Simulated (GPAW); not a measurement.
# The P K absorption edge of BaRu₂P₂

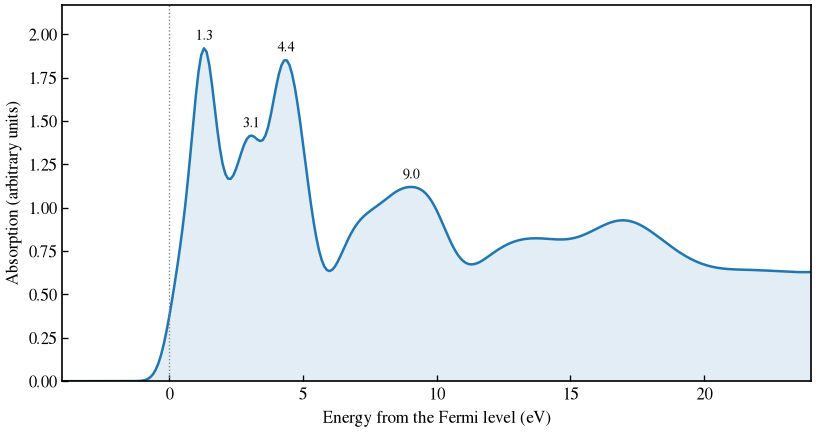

BaRu₂P₂, tetragonal, space group I4/mmm (No. 139); a = 4.037 Å and c = 12.309 Å. The nearest neighbours of the P atom in question are four Ru at 2.31 Å. GPAW gave the spectrum, with LDA and dipole transitions into the empty bands. One of the 20 atoms of the repeated cell carries a core hole, and the excited electron sits in the lowest empty state. The lines are broadened by a Gaussian of 0.9 eV full width that widens to 3.5 eV at 25 eV.

A K edge shows transitions from the 1s level into empty p states on the absorbing atom. The strongest maximum lies 1.3 eV above the Fermi level; further maxima stand at 3.1 eV, 4.4 eV, 9.0 eV and 17.0 eV. It climbs through half its greatest height at 0.6 eV. The cell is small for a core hole: its images are 6.8 Å away. The run says nothing on whether this crystal structure is the stable one.

Values given without a source come from calculations.

What the underlying runs cost (GPAW, LDA, BaP2Ru2, cutoff 430 eV), all on 4 MPI ranks of Arm Neoverse V2, shared host:

| run | atoms | k-mesh | spectrum's k-mesh | empty bands | core hole | wall time |
| --- | --- | --- | --- | --- | --- | --- |
| SCF | 5 | 9×9×9 | – | – | – | 69 s |
| core-level spectrum | 20 | 4×3×3 | 5×4×4 | 281 | XCH | 19 min |
